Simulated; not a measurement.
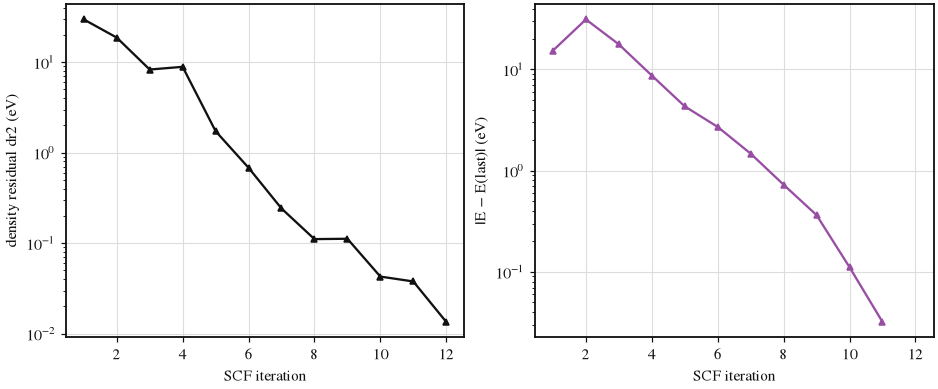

The plot shows the SCF iterations of a calculation: density residual dr2, distance of the Harris–Foulkes energy from its last value. dr2 is the charge part; the magnetisation has a residual of its own.

LaGdNi8B2 (36 atoms in the cell); DFT r2SCAN, scalar-relativistic, plane waves, PAW; cutoff 500 eV, 3×3×3 k-mesh, Gaussian smearing of 0.05 eV, collinear spins.

### How did this run end?

It was still iterating, at step 12, when the time limit ended it. The residual is still falling at the last step (down to 0.013). The program keeps the magnetisation out of the quasi-Newton mixer until iteration 7 and then restarts the mixer with it.

Timing: the r2SCAN cell relaxation behind this was stopped at its time limit after 4.3 min of wall time on 8 threads of Arm Neoverse V1. Shared host; development build.
